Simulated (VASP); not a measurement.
# Adsorption of C2H2 on the (0 0 1) face of PtSe2, part 2 of 6

Aim: how strongly C2H2 binds to the (0 0 1) face of PtSe2, and how it shifts the vacuum level. The molecule starts over a hollow site, flat. The start is a cell from a database of measured crystal structures.

VASP 6.6.1, plane waves and PAW; the level of theory is named at each step.

So far. Step 2 (Surface relaxation): The run ended after 5 ionic steps, 0.010 eV below its first step, once the forces on the free atoms met EDIFFG = -0.03.

The database entry behind the starting cell has ideal inner coordinates that were not refined, so it need not match the best structure at ambient conditions.

## Step 3: Potential and states of the slab

Level of this step: PBEsol; plane waves and PAW (Se, Pt) (VASP).

A static run writes the electrostatic potential without exchange and correlation (LVHAR), which is flat in the vacuum and gives the level to count from. The dipole correction cancels the field that unlike faces would set up across the vacuum.

Contents of INCAR:

```
SYSTEM = PtSe2
PREC = Normal
ENCUT = 400
EDIFF = 1E-06
NELM = 120
ISMEAR = 0
SIGMA = 0.05
LREAL = Auto
ALGO = Fast
GGA = PS
NBANDS = 72
LASPH = .TRUE.
LORBIT = 11
LWAVE = .FALSE.
LCHARG = .TRUE.
IDIPOL = 3
LDIPOL = .TRUE.
DIPOL = 0.5 0.5 0.454
LVHAR = .TRUE.
LVACPOTAV = .TRUE.
LELF = .TRUE.
NEDOS = 1500
```

Contents of POSCAR:

```
PtSe2
1.0
    7.4480012092      0.0000000000      0.0000000000
   -3.7240006046      6.4501582546      0.0000000000
    0.0000000000      0.0000000000     20.5310000000
Se Pt
8 4
Direct
    0.3333333300      0.1666666700      0.3920900100
    0.3333333300      0.6666666700      0.3920900100
    0.8333333300      0.1666666700      0.3920900100
    0.8333333300      0.6666666700      0.3920900100
    0.1666666700      0.3333333300      0.5166539441
    0.1666666700      0.8333333300      0.5166539441
    0.6666666700      0.3333333300      0.5166539441
    0.6666666700      0.8333333300      0.5166539441
    0.0000000000      0.0000000000      0.4543073972
    0.0000000000      0.5000000000      0.4543073972
    0.5000000000      0.0000000000      0.4543073972
    0.5000000000      0.5000000000      0.4543073972
```

Contents of KPOINTS:

```
Automatic mesh
0
Gamma
3 3 1
0 0 0
```

PAW data sets: Se and Pt (PBE family, release 64).

Command:

```bash
$ mpirun -np 4 vasp_std
```

What it wrote:

```text
[banner, memory and clock lines left out]
running    4 mpi-ranks, on    1 nodes
 distrk:  each k-point on    4 cores,    1 groups
 distr:  one band on    1 cores,    4 groups

 POSCAR found type information on POSCAR SePt
 POSCAR found :  2 types and      12 ions
 [... a notice as in an earlier step ...]

 LDA part: xc-table for (Slater+PW92), standard interpolation
 POSCAR, INCAR and KPOINTS ok, starting setup
 FFT: planning ... GRIDC
 FFT: planning ... GRID_SOFT
 FFT: planning ... GRID
 WAVECAR not read
 entering main loop
       N       E                     dE             d eps       ncg     rms          rms(c)
DAV:   1     0.607754064277E+03    0.60775E+03   -0.25355E+04   432   0.742E+02
DAV:   2     0.148073128079E+02   -0.59295E+03   -0.54888E+03   648   0.163E+02
DAV:   3    -0.649749294130E+02   -0.79782E+02   -0.78539E+02   536   0.655E+01
DAV:   4    -0.668033340753E+02   -0.18284E+01   -0.18229E+01   536   0.113E+01
DAV:   5    -0.668376975211E+02   -0.34363E-01   -0.34357E-01   536   0.153E+00    0.260E+01
RMM:   6    -0.639860621734E+02    0.28516E+01   -0.16768E+01   470   0.110E+01    0.135E+01
RMM:   7    -0.632972980955E+02    0.68876E+00   -0.25043E+00   434   0.472E+00    0.635E+00
RMM:   8    -0.631101653947E+02    0.18713E+00   -0.29038E-01   498   0.178E+00    0.862E-01
RMM:   9    -0.631072777416E+02    0.28877E-02   -0.75214E-02   532   0.758E-01    0.369E-01
RMM:  10    -0.631075744890E+02   -0.29675E-03   -0.68226E-03   557   0.257E-01    0.313E-01
RMM:  11    -0.631082035569E+02   -0.62907E-03   -0.20884E-03   527   0.121E-01    0.263E-01
RMM:  12    -0.631075933208E+02    0.61024E-03   -0.16210E-03   530   0.121E-01    0.135E-01
RMM:  13    -0.631076066174E+02   -0.13297E-04   -0.21253E-04   550   0.408E-02    0.104E-01
RMM:  14    -0.631077231204E+02   -0.11650E-03   -0.15308E-04   531   0.323E-02    0.862E-02
RMM:  15    -0.631077971507E+02   -0.74030E-04   -0.77467E-05   541   0.176E-02    0.138E-01
RMM:  16    -0.631078512573E+02   -0.54107E-04   -0.34163E-05   545   0.138E-02    0.172E-02
RMM:  17    -0.631079374654E+02   -0.86208E-04   -0.15488E-05   551   0.972E-03    0.420E-02
RMM:  18    -0.631080095118E+02   -0.72046E-04   -0.53696E-06   467   0.501E-03    0.152E-02
RMM:  19    -0.631080375218E+02   -0.28010E-04   -0.28003E-06   451   0.384E-03    0.339E-03
RMM:  20    -0.631080532841E+02   -0.15762E-04   -0.93130E-07   422   0.194E-03    0.107E-03
RMM:  21    -0.631080568986E+02   -0.36146E-05   -0.31700E-07   373   0.110E-03    0.200E-03
RMM:  22    -0.631080584999E+02   -0.16013E-05   -0.94991E-08   283   0.695E-04    0.319E-04
RMM:  23    -0.631080595077E+02   -0.10078E-05   -0.36608E-08   277   0.634E-04    0.101E-03
RMM:  24    -0.631080605947E+02   -0.10870E-05   -0.72023E-09   240   0.540E-04    0.487E-04
RMM:  25    -0.631080610959E+02   -0.50126E-06   -0.10190E-09   224   0.529E-04
|                                                                             |
|           W    W    AA    RRRRR   N    N  II  N    N   GGGG   !!!           |
|           W    W   A  A   R    R  NN   N  II  NN   N  G    G  !!!           |
|           W    W  A    A  R    R  N N  N  II  N N  N  G       !!!           |
|           W WW W  AAAAAA  RRRRR   N  N N  II  N  N N  G  GGG   !            |
|           WW  WW  A    A  R   R   N   NN  II  N   NN  G    G                |
|           W    W  A    A  R    R  N    N  II  N    N   GGGG   !!!           |
|                                                                             |
|     Did not find any points to average over, which means that no vacuum     |
|     field-free region was found. Please increase the size of  your cell     |
|     in the dimension of the dipole correction to obtain accurate            |
|     workfunction values.                                                    |
|                                                                             |

   1 F= -.63108061E+02 E0= -.63108061E+02  d E =-.162616E-10
```

The job ended after 37 s (4 MPI ranks of Intel Xeon 6975P-C (Granite Rapids), shared host; peak memory 0.85 GiB).

Parts of OUTCAR (step 3):

```text
 Subroutine GETGRP returns: Found  6 space group operations
 (whereof  6 operations were pure point group operations)

The static configuration has the point symmetry C_3v.

 Found      3 irreducible k-points:

   k-points           NKPTS =      3   k-points in BZ     NKDIM =      3   number of bands    NBANDS=     72

   NELECT =      88.0000    total number of electrons

 dipolmoment           0.000000      0.000000     -0.000207 electrons x Angstroem

 E-fermi :  -2.7926

 k-point     1 :       0.0000    0.0000    0.0000
  band No.  band energies     occupation
    ...
     40      -4.4039      2.00000
     41      -4.2064      2.00000
     42      -3.6010      2.00000
     43      -3.0674      2.00000
     44      -3.0674      2.00000
     45      -0.5674      0.00000
     46      -0.5674      0.00000
     47      -0.5674      0.00000
     48      -0.2078      0.00000
     49      -0.2078      0.00000
    ...

 k-point     2 :       0.3333    0.0000    0.0000
  band No.  band energies     occupation
    ...
     40      -3.6568      2.00000
     41      -3.5492      2.00000
     42      -3.2339      2.00000
     43      -3.1503      2.00000
     44      -3.1477      2.00000
     45      -1.3519      0.00000
     46      -1.2049      0.00000
     47      -1.1700      0.00000
     48      -1.1700      0.00000
     49      -0.6955      0.00000
    ...

  Total       -1.2950830     -1.2950830      0.3233363      0.0000000      0.0000000     -0.0000000
  in kB       -2.1037202     -2.1037202      0.5252243      0.0000000      0.0000000     -0.0000000
  external PRESSURE =      -1.2274054 kB  Pullay stress =       0.0000000 kB

 POSITION                                       TOTAL-FORCE (eV/Angst)
 -----------------------------------------------------------------------------------
      1.86200      1.07503      8.05000         0.000000      0.000000     -0.032553
     -0.00000      4.30011      8.05000        -0.000000     -0.000000     -0.032553
      5.58600      1.07503      8.05000         0.000000      0.000000     -0.032553
      3.72400      4.30011      8.05000        -0.000000     -0.000000     -0.032553
      0.00000      2.15005     10.60742         0.000000     -0.000000      0.023899
     -1.86200      5.37513     10.60742         0.000000      0.000000      0.023899
      3.72400      2.15005     10.60742         0.000000      0.000000      0.023899
      1.86200      5.37513     10.60742         0.000000      0.000000      0.023899
      0.00000      0.00000      9.32739        -0.000000     -0.000000      0.008654
     -1.86200      3.22508      9.32739        -0.000000     -0.000000      0.008654
      3.72400      0.00000      9.32739        -0.000000     -0.000000      0.008654
      1.86200      3.22508      9.32739        -0.000000     -0.000000      0.008654
 -----------------------------------------------------------------------------------
    total drift:                               -0.000002     -0.000001     -0.241257

  FREE ENERGIE OF THE ION-ELECTRON SYSTEM (eV)
  ---------------------------------------------------
  free  energy   TOTEN  =       -63.1080610959 eV

  energy  without entropy=      -63.1080610959  energy(sigma->0) =      -63.10806110

 vacuum level on the upper side and lower side of the slab         2.731         2.732

 total charge
# of ion       s       p       d       tot
------------------------------------------
    1        1.477   2.248   0.061   3.786
    2        1.477   2.248   0.061   3.786
    3        1.477   2.248   0.061   3.786
    4        1.477   2.248   0.061   3.786
    5        1.477   2.248   0.060   3.785
    6        1.477   2.248   0.060   3.785
    7        1.477   2.248   0.060   3.785
    8        1.477   2.248   0.060   3.785
    9        0.682   0.721   8.011   9.414
   10        0.682   0.721   8.011   9.414
   11        0.682   0.721   8.011   9.414
   12        0.682   0.721   8.011   9.414
--------------------------------------------------
tot         14.544  20.870  32.528  67.942

[... 5 parts as in an earlier step ...]

[... 3 further parts left out ...]
```

This step gave:

```
electronic cycles                                 : 25
Fermi energy                                      : -2.793 eV
dipole moment                                     : 0, 0, -2.07e-4 e·Å
vacuum levels                                     : 2.731, 2.732 eV
ionisation potentials of the upper and lower face : 5.752, 5.753 eV
electron affinities of the upper and lower face   : 4.083, 4.084 eV
```

The density of states has structure finer than the step of the table below, so its rows give means over 2 eV, whole bins alone (the curve runs from -12.0 to 9.28 eV). Peaks (eV: height): total -2.3: 55.3, 1.9: 51.8, 7.2: 40.8, 7.7: 44.9; Se s -4.6: 0.918, -3.6: 0.783, 1.9: 1.29, 7.2: 0.891; Se p -1.4: 11.6, -0.1: 13.4, 1.9: 16.3, 2.7: 9.51; Se d 5.7: 1.61, 7.2: 2.09, 7.7: 2.11, 8.2: 2.42; Pt s -5.8: 4.38, -2.3: 2.92, 5.7: 4.49, 6.2: 2.83.

Means over bins of 0.083 eV. The density of states by energy, zero at the valence-band top; means over each step; values in states/eV/cell:

| energy (eV) | total | Se s | Se p | Se d | Pt s | Pt p | Pt d |
| --- | --- | --- | --- | --- | --- | --- | --- |
| -8 | 0 | 0 | 0 | 0 | 0 | 0 | 0 |
| -6 | 5.89 | 0.0723 | 1.40 | 0.0503 | 0.478 | 0.0799 | 2.28 |
| -4 | 13.5 | 0.249 | 2.80 | 0.104 | 0.335 | 0.332 | 6.62 |
| -2 | 9.53 | 0.141 | 1.79 | 0.0627 | 0.311 | 0.366 | 5.05 |
| 0 | 7.07 | 0.0257 | 2.92 | 0.0223 | 0.00569 | 0.468 | 1.70 |
| 2 | 7.81 | 0.169 | 2.70 | 0.116 | 0.00840 | 0.0428 | 2.51 |
| 4 | 1.08 | 0.0385 | 0.137 | 0.0695 | 0.175 | 0.0282 | 0.0946 |
| 6 | 8.59 | 0.217 | 0.660 | 0.387 | 0.779 | 0.279 | 0.162 |
| 8 | 10.5 | 0.185 | 0.507 | 0.554 | 0.119 | 0.579 | 0.160 |

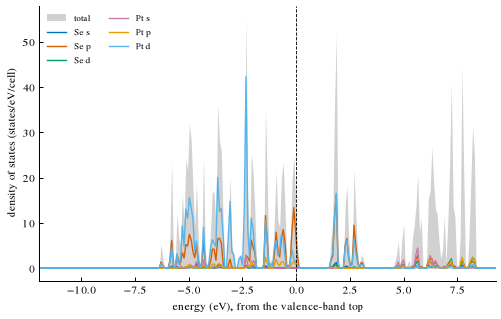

Density of states against energy.

Zero at the Fermi level. Table of planar average of the electrostatic potential by height:

| height (Å) | planar average of the electrostatic potential (eV) |
| --- | --- |
| 0 | 5.52 |
| 2 | 5.52 |
| 4 | 5.52 |
| 6 | 5.42 |
| 8 | -7.16 |
| 10 | -9.02 |
| 12 | 4.80 |
| 14 | 5.52 |
| 16 | 5.52 |
| 18 | 5.52 |
| 20 | 5.52 |

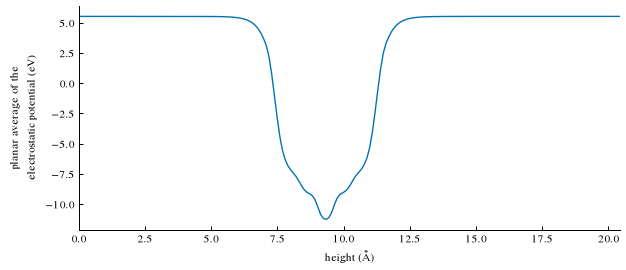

Planar average of the electrostatic potential against height.

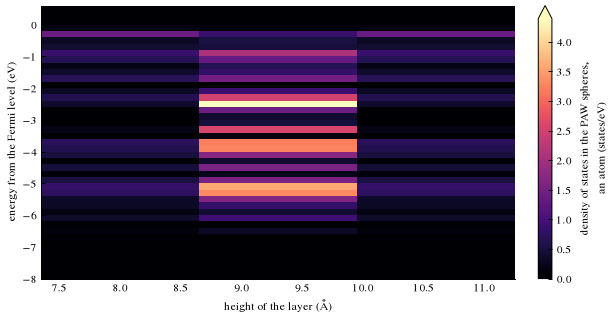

Density of states in the PAW spheres, an atom over height of the layer and energy from the Fermi level.

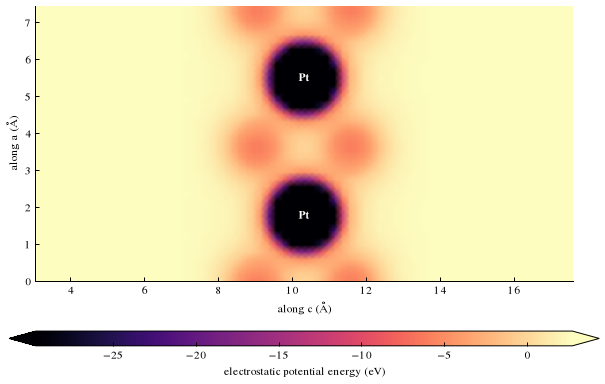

Electrostatic potential energy in the ca plane at fractional y = 0.000, with atoms of Pt within 0.2 Å of it. With pseudopotentials it is smooth inside the atoms' cores, unlike the true potential. The map starts off the cell's origin, so that atoms lie inside it. The far vacuum is left out of the map.

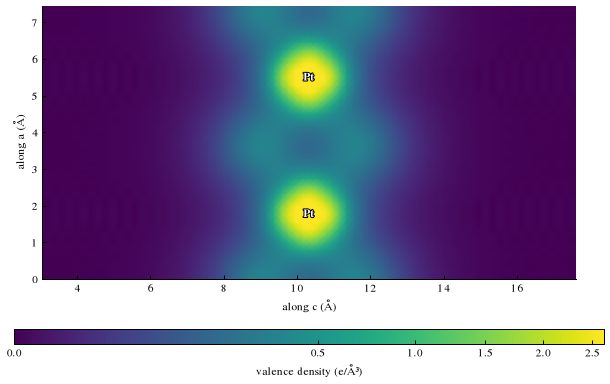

Valence density in the ca plane at fractional y = 0.000, with atoms of Pt within 0.2 Å of it. It is the smooth field of the valence electrons, not physical close to the nuclei. The map starts off the cell's origin, so that atoms lie inside it. The colour scale is stretched toward low values. The far vacuum is left out of the map.

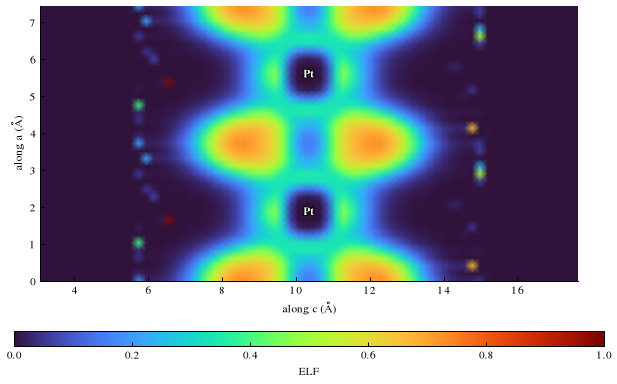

ELF in the ca plane at fractional y = 0.000, with atoms of Pt within 0.2 Å of it. It is the smooth field of the valence electrons, not physical close to the nuclei. The map starts off the cell's origin, so that atoms lie inside it. The far vacuum is left out of the map.

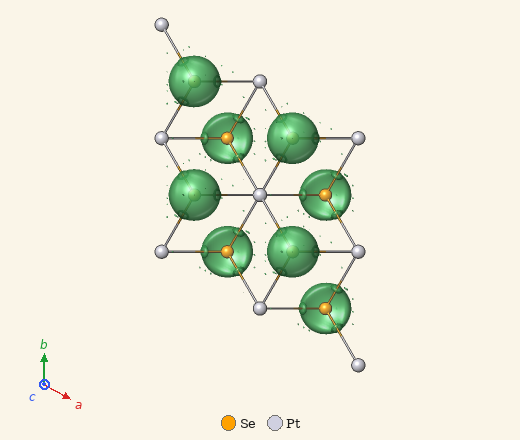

Surface of ELF = 0.85.

The map of layer states is cut here 0.5 eV above the Fermi level, so it leaves out the states above that.

The vacuum level lies 5.75 eV above the highest filled level at the upper face; both faces agree, as the slab has next to no dipole.

The program found no field-free point at its default tolerance, but its printed level agrees with the flat part of the planar average.

(Continued in part 3 of 6.)

[Lines on the potential files, build, host, timing and source positions are cut from VASP's logs without a mark.]

[Logs are printed without paths, hosts, clocks, repeated set-up lines and the standing remarks that a program may print on its own settings, such as how far it seeks lower states.]

[Hosts, paths, dates, database ids (printed as entryN), source tags and the programs' standing remarks are cut or masked in the printed files.]

[Runs that stopped without an error message from VASP are left out.]

[In band tables of VASP the shares of atoms and orbitals are scaled to a sum of 1 inside the atoms' spheres.]
